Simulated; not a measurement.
# The band structure of NbAs

NbAs in the tetragonal space group I4₁md, a = 3.452 Å and c = 11.680 Å. The bands below were computed with r²SCAN (a plane-wave cutoff of 500 eV and 14 × 14 × 14 k-points). Dots are the computed points. Zero is the Fermi level.

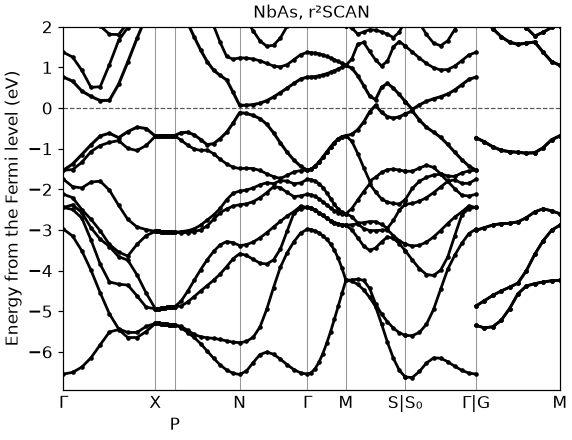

There is no gap: two bands pass through the Fermi level on the path. The lowest of them runs from −1.53 eV at Γ to 0.07 eV between M and S (about 50 % of the way from M). Another, higher up, runs from −0.03 eV between S₀ and Γ (about 10 % of the way from S₀) to 2.59 eV at P. The run leaves out spin–orbit coupling, which splits some of these bands by up to a few tenths of an eV.

Run time: 2.7 min on 2 threads of Intel Xeon Platinum 8488C (Sapphire Rapids), shared host (SCF, bands and DOS, r2SCAN, NbAs, 4 atoms, k-mesh 14×14×14, cutoff 500 eV, dense mesh 24×24×24).
